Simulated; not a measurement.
**Cost against accuracy in the optics of MnClF (model structure)**

How far do the settings move the optical read-outs of MnClF (model structure)? The structure is a model built here, which may or may not match a known phase.

Program: an electronic-structure code. Level of theory: DFT, PBE+U, plane-wave PAW, default files, scalar-relativistic, independent-particle optical response without local fields. Results are calculated unless marked as measured.

## Step 1: Set-up

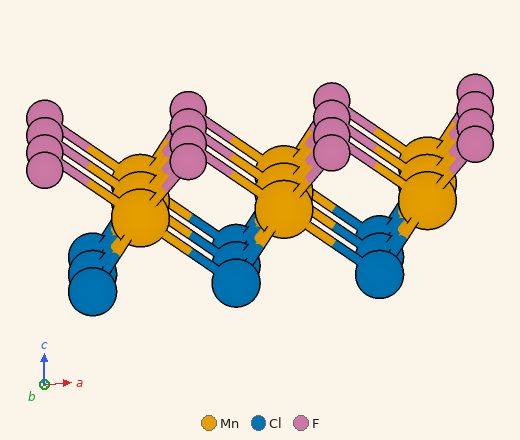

The starting structure, seen nearly edge on (manganese orange, chlorine blue, fluorine pink). 3×3×1 cells are drawn. Bonds to atoms that aren't drawn are left out. Some periodic images of atoms are drawn too.

The cell holds 3 atoms: 1 Mn, 1 Cl and 1 F. Its edges and angles: a = 3.251 Å, b = 3.251 Å, c = 28.936 Å, α = 90.0°, β = 90.0°, γ = 60.0°. The Cl of the upper face replaced by F in a single layer of MnCl2. Vacuum lies along c. The height across the vacuum is the one that the program set for its solve, not the one typed.

## Step 2: Relaxation

Spectra hang on bond lengths, so the cell is first brought to its minimum.

This step: DFT, PBE+U, plane-wave PAW, default files, scalar-relativistic, relaxation.

input.yaml

```yaml
crystal:
  lattice:
    - [3.25077259, 0.0, 0.0]
    - [1.6253863, 2.81525165, 0.0]
    - [0.0, 0.0, 18.91166667]
  atoms:
    - { symbol: Mn, position: [0.66666667, 0.66666667, 0.5], spin: 4.0 }
    - { symbol: Cl, position: [0.33333333, 0.33333333, 0.43210886] }
    - { symbol: F, position: [0.0, 0.0, 0.56789114] }
  periodic: [true, true, false]
magnetization:
  spin_polarized: true
kpoints:
  mp_grid: { grid: [9, 9, 1] }
scf:
  occupations: { method: fermi_dirac, width: 0.05 }
hamiltonian:
  xc: pbe
  pseudopotentials: { kind: paw }
  hubbard: [{ species: Mn, l: d, u_eff: 3.9 }]
output:
  forces: true
  stress: true
relax:
  f_tol: 0.02
  max_steps: 50
  cell: {}
```

Command:

```
> dft run input.yaml --threads 4 --pin off --max-ram 8192MiB --backend cpu --events-out ev --progress --plain --runs-dir out
```

Numbers of over 12 decimals in the logs are rounded to 6 here.

Log:

```text
[...]
cell:  # Å, volume = 316.3371 Å³
    - [3.552978, -3.155115675803212e-9, 0]
    - [1.776489, 3.076969, 0]
    - [0, 0, 28.935738]
  atoms:
    - { symbol: Mn, position: [0.666667, 0.666667, 0.333525] }
    - { symbol: Cl, position: [0.333333, 0.333333, 0.282293] }
    - { symbol: F, position: [3.100022223568281e-18, 2.5161480438379497e-18, 0.364544] }
[key lines of the parts left out:]
SCF converged after 9 iterations
Magnetization: 5.0000 μB (17.0000 up, 12.0000 down)
Free energy (F): -5788.282677 eV
Fermi energy:    -5.206165 eV
P = ½ c Tr σ = 0.0101 N/m
```

Run time: 13 s. Hardware: 4 threads of AMD EPYC 9R45, shared host; peak memory 0.75 GiB; 48 s of CPU time.

With the open boundary the program solves in a cell lengthened to 28.9 Å along the normal; volumes below are of that cell.

Relaxation path:

| step | energy less that of the first step (eV) | largest force component (eV/Å) | volume (Å³) |
| --- | --- | --- | --- |
| 1 | 0.0000 | 4.5117 | 264.81 |
| 2 | -0.7935 | 1.4411 | 291.25 |
| 3 | -0.9427 | 0.3345 | 302.51 |
| 4 | -0.9532 | 0.0680 | 309.77 |
| 5 | -0.9538 | 0.0073 | 309.03 |
| 6* | -0.9941 | 0.0051 | 309.03 |
| 7 | -0.9976 | 0.0116 | 314.30 |
| 8 | -0.9974 | 0.0028 | 316.34 |
| 9* | -0.9997 | 0.0024 | 316.34 |
| 9* | -0.9997 | 0.0024 | 316.34 |

Relaxation steps marked * repeat the geometry before them on a plane-wave basis chosen anew for their cell, so energy and pressure can jump there.

The run keeps the 6 symmetry operations that it works with, so distortions that break them were not tested.

| cell as run | before | after | change |
| --- | --- | --- | --- |
| a (Å) | 3.251 | 3.553 | +9.3 % |
| b (Å) | 3.251 | 3.553 | +9.3 % |

The atoms that moved most (Å, along periodic axes as changes of fractional coordinates times the final cell, across vacuum about the mean position):

| atom | dx | dy | dz | length |
| --- | --- | --- | --- | --- |
| Mn1 | 0.000 | 0.000 | 0.195 | 0.195 |
| F3 | 0.000 | 0.000 | -0.191 | 0.191 |

The relaxed structure:

```cif
data_structure
_symmetry_space_group_name_H-M 'P 1'
_symmetry_Int_Tables_number 1
_cell_length_a 3.5530
_cell_length_b 3.5530
_cell_length_c 28.9357
_cell_angle_alpha 90.000
_cell_angle_beta 90.000
_cell_angle_gamma 60.000
_cell_volume 316.34
loop_
_atom_site_label
_atom_site_type_symbol
_atom_site_fract_x
_atom_site_fract_y
_atom_site_fract_z
_atom_site_occupancy
Mn1 Mn 0.66667 0.66667 0.33352 1
Cl2 Cl 0.33333 0.33333 0.28229 1
F3 F 0.00000 0.00000 0.36454 1
```

The relaxation ends with a largest force component of 0.0024 eV/Å.

## Step 3: Spectrum

With the density converged, the vertical transitions are summed over the zone.

This step: DFT, PBE+U, plane-wave PAW, default files, scalar-relativistic, independent-particle optical response without local fields.

input.yaml, the sections that differ from step 2:

```yaml
crystal:
  lattice:
    - [3.5529778026, -3.2e-09, 0.0]
    - [1.776488904, 3.0769690346, 0.0]
    - [0.0, 0.0, 28.9357384381]
  atoms:
    - { symbol: Mn, position: [0.6666666667, 0.6666666667, 0.3335248097], spin: 4.0 }
    - { symbol: Cl, position: [0.3333333333, 0.3333333333, 0.2822929623] }
    - { symbol: F, position: [0.0, 0.0, 0.3645442832] }
  periodic: [true, true, false]
scf:
  occupations: { method: gaussian, width: 0.02 }
output:
  optics:
    e_range: [0, 12]
    de: 0.05
    sigma: 0.1
    nscf_kmesh: { grid: [15, 15, 1] }
    bands: { spectra_wanted_up_to: 12 }
# magnetization, kpoints, hamiltonian: as in step 2
# relax: removed
```

Log:

```text
[...]
Crystal: 3 atoms, lattice volume = 316.337 Å³
Basis set: ecut = 420 eV, 6103 PW (Γ)
Bands: 21, of which v1, the nominal top of the filled ones, is band 15 counted from 1 (14 counted from 0)
[...]
k-points: 12 of 81 (time reversal used)
[...]
SCF 1 converged in 16 iterations: F = -5788.282727 eV  dr2 = 2.79e-12
[...]
SCF converged after 16 iterations
Magnetization: 5.0000 μB (17.0000 up, 12.0000 down)
[...]
Free energy (F): -5788.282727 eV
[...]
Fermi energy:    -5.242091 eV
[...]
(head of the table of spectra)
# eps_inf(xx yy zz) = 1.400472 1.400472 1.358711
# eps_inf_bands = all
# eps_inf_summed_bands(xx yy zz) = 1.368142 1.368142 1.326718
# eps_inf_completed(xx yy zz) = 1.400472 1.400472 1.358711
# k_sum = mesh_cells
# eps2_relative_error = 0.0006
# eps_inf_relative_error = 0.0060
# f_sum_n_eff(xx yy zz) = 11.312915 11.312915 11.203859 of n_electrons = 29.000000
# f_sum_n_eff_momentum_only(xx yy zz) = 10.482319 10.482319 10.454698
# n_bands = 46
# n_bands_set_by = photon_energy
# valid_up_to_ev = 16.106979
# evaluated_top_ev = 102.150000
# all_electron_strengths = true
# band_completion = completed
# lanczos_steps = 9
# wanted_up_to_ev = 12.000000
# change_inside_cells = 0.0007 (estimated)
```

Run time: 23 s. Hardware: 4 threads; peak memory 1.5 GiB; 87 s of CPU time.

Numbers from this step:

- magnetization: 5.000 μB
- absolute magnetization: 5.001 μB
- site moments: 4.316, 0.06498, 0.05993 μB
- static polarisability along x: 0.9221 Å
- onset (0.5 % absorbance, or the direct gap if higher): 5.145 eV
- strongest absorbance peak: 9.440 eV
- peak absorbance: 9.996 %
- least direct gap on the mesh: 3.348 eV
- bands summed: 46
- spectra valid up to: 16.11 eV
- program's estimate of the k-sum error in Im epsilon: 0.06 %
- electrons in the f-sum: 11.31

The absorbance of the free sheet, E ∥ x or y has structure finer than the step of the table below, so its rows give means over 0.5 eV, whole bins alone (the curve runs from 0 to 12 eV). Peaks (eV: height): 6.80: 7.64, 7.55: 8.13, 8.10: 6.84, 8.95: 8.81, 9.45: 9.98, 10.60: 9.03, 11.80: 9.47.

The absorbance of the free sheet, E ∥ x or y by photon energy; means over each step:

| photon energy (eV) | absorbance of the free sheet, E ∥ x or y (%) |
| --- | --- |
| 3.0 | 1.3e-4 |
| 3.5 | 0.0270 |
| 4.0 | 0.0606 |
| 4.5 | 0.0900 |
| 5.0 | 0.273 |
| 5.5 | 1.55 |
| 6.0 | 3.63 |
| 6.5 | 4.60 |
| 7.0 | 6.30 |
| 7.5 | 6.39 |
| 8.0 | 6.15 |
| 8.5 | 6.67 |
| 9.0 | 8.17 |
| 9.5 | 8.38 |
| 10.0 | 7.54 |
| 10.5 | 8.44 |
| 11.0 | 7.67 |
| 11.5 | 7.62 |

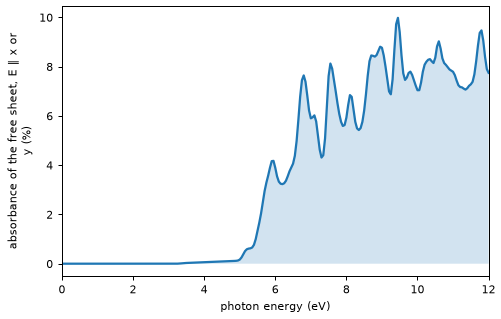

Absorbance of the free sheet, E ∥ x or y against photon energy.

## Step 4: Biaxial strain, x +6.0 %, y +6.0 %

How does the response follow a deformation of the cell?

Edit input.yaml of step 3 so:

```diff
@@ -2,4 +2,4 @@
   lattice:
-    - [3.5529778026, -3.2e-09, 0.0]
-    - [1.776488904, 3.0769690346, 0.0]
+    - [3.7661564708, -3.3e-09, 0.0]
+    - [1.8830782383, 3.2615871766, 0.0]
     - [0.0, 0.0, 28.9357384381]
@@ -13,3 +13,3 @@
 kpoints:
-  mp_grid: { grid: [9, 9, 1] }
+  mp_grid: { grid: [8, 8, 1] }
 scf:
```

Log:

```text
[...]
Crystal: 3 atoms, lattice volume = 355.436 Å³
Basis set: ecut = 420 eV, 6997 PW (Γ)
Bands: 21, of which v1, the nominal top of the filled ones, is band 15 counted from 1 (14 counted from 0)
[...]
k-points: 10 of 64 (time reversal used)
[...]
SCF 1 converged in 16 iterations: F = -5788.110602 eV  dr2 = 7.05e-12
[...]
SCF converged after 16 iterations
Magnetization: 5.0000 μB (17.0000 up, 12.0000 down)
[...]
Free energy (F): -5788.110602 eV
[...]
Fermi energy:    -5.698118 eV
[...]
(head of the table of spectra)
# eps_inf(xx yy zz) = 1.384612 1.384612 1.335082
# eps_inf_bands = all
# eps_inf_summed_bands(xx yy zz) = 1.353474 1.353474 1.304248
# eps_inf_completed(xx yy zz) = 1.384612 1.384612 1.335082
# k_sum = mesh_cells
# eps2_relative_error = 0.0005
# eps_inf_relative_error = 0.0060
# f_sum_n_eff(xx yy zz) = 11.050347 11.050347 10.940629 of n_electrons = 29.000000
# f_sum_n_eff_momentum_only(xx yy zz) = 10.254732 10.254732 10.166524
# n_bands = 47
# n_bands_set_by = photon_energy
# valid_up_to_ev = 16.030999
# evaluated_top_ev = 101.850000
# all_electron_strengths = true
# band_completion = completed
# lanczos_steps = 9
# wanted_up_to_ev = 12.000000
# change_inside_cells = 0.0007 (estimated)
```

It took 25 s on 4 threads; peak memory 1.6 GiB; 96 s of CPU time.

Numbers from this step:

| Property | Result |
| --- | --- |
| magnetization | 5 μB |
| absolute magnetization | 5.002 μB |
| site moments | 4.433, 0.04227, 0.04129 μB |
| static polarisability along x | 0.8856 Å |
| onset (0.5 % absorbance, or the direct gap if higher) | 4.894 eV |
| strongest absorbance peak | 7.473 eV |
| peak absorbance | 9.335 % |
| least direct gap on the mesh | 3.357 eV |
| bands summed | 47 |
| spectra valid up to | 16.03 eV |
| program's estimate of the k-sum error in Im epsilon | 0.05 % |
| electrons in the f-sum | 11.05 |

The atoms keep their fractional positions in the strained cell; they aren't relaxed.

The absorbance of the free sheet has structure finer than the step of the table below, so its rows give means over 0.5 eV, whole bins alone (the curve runs from 0 to 12 eV). Peaks (eV: height): base run 6.80: 7.64, 7.55: 8.13, 8.10: 6.84, 8.95: 8.81, 9.45: 9.98, 10.60: 9.03, 11.80: 9.47; biaxial strain, x +6.0 %, y +6.0 % 6.25: 7.58, 7.45: 9.20, 8.05: 8.88, 9.05: 7.42, 10.10: 7.62, 11.50: 7.83.

The runs together. Absorbance of the free sheet against photon energy; means over each step:

| photon energy (eV) | base run (%) | biaxial strain, x +6.0 %, y +6.0 % (%) |
| --- | --- | --- |
| 3.0 | 1.3e-4 | 4.8e-4 |
| 3.5 | 0.0270 | 0.0819 |
| 4.0 | 0.0606 | 0.113 |
| 4.5 | 0.0900 | 0.139 |
| 5.0 | 0.273 | 0.993 |
| 5.5 | 1.55 | 2.70 |
| 6.0 | 3.63 | 4.70 |
| 6.5 | 4.60 | 5.44 |
| 7.0 | 6.30 | 3.78 |
| 7.5 | 6.39 | 7.36 |
| 8.0 | 6.15 | 7.95 |
| 8.5 | 6.67 | 5.62 |
| 9.0 | 8.17 | 6.05 |
| 9.5 | 8.38 | 6.42 |
| 10.0 | 7.54 | 7.16 |
| 10.5 | 8.44 | 6.49 |
| 11.0 | 7.67 | 6.74 |
| 11.5 | 7.62 | 7.48 |

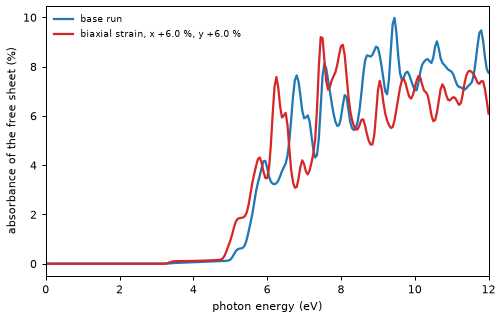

Absorbance of the free sheet, plotted against photon energy.

The static polarisability goes from 0.922 to 0.886 Å, the least direct gap goes from 3.35 to 3.36 eV, the onset goes from 5.15 to 4.89 eV and the strongest peak, at 9.44 eV before, now lies at 7.47 eV, at about the same cost.

## Step 5: Results

```yaml
static_polarisability_along_x: 0.922 Å
onset_0p5_absorbance_or_the_direct_gap_if_higher: 5.15 eV
strongest_absorbance_peak: 9.44 eV
peak_absorbance: 10.00 %
```

In words: The static polarisability moves in “biaxial strain, x +6.0 %, y +6.0 %” (-4 %). The absorbance passes 0.5 % only at 5.15 eV, 1.80 eV above the least direct gap: the lowest transitions are weak or forbidden for this polarisation, or few states take part. Excitons and phonon-assisted transitions are missing, and so are local fields. In the base run ε includes the program's bounded estimate of what the bands above those summed add. The magnetic state comes from one start and need not be the lowest. In the base run the cell is 28.9 Å high, and the in-plane polarisability is (ε − 1) times that height over 4π; a run in another cell uses its own height.

[Logs are printed without paths, hosts, clocks, repeated set-up lines and the standing remarks that a program may print on its own settings, such as how far it seeks lower states.]

[Hosts, paths, dates, database ids (printed as entryN), source tags and the programs' standing remarks are cut or masked in the printed files.]
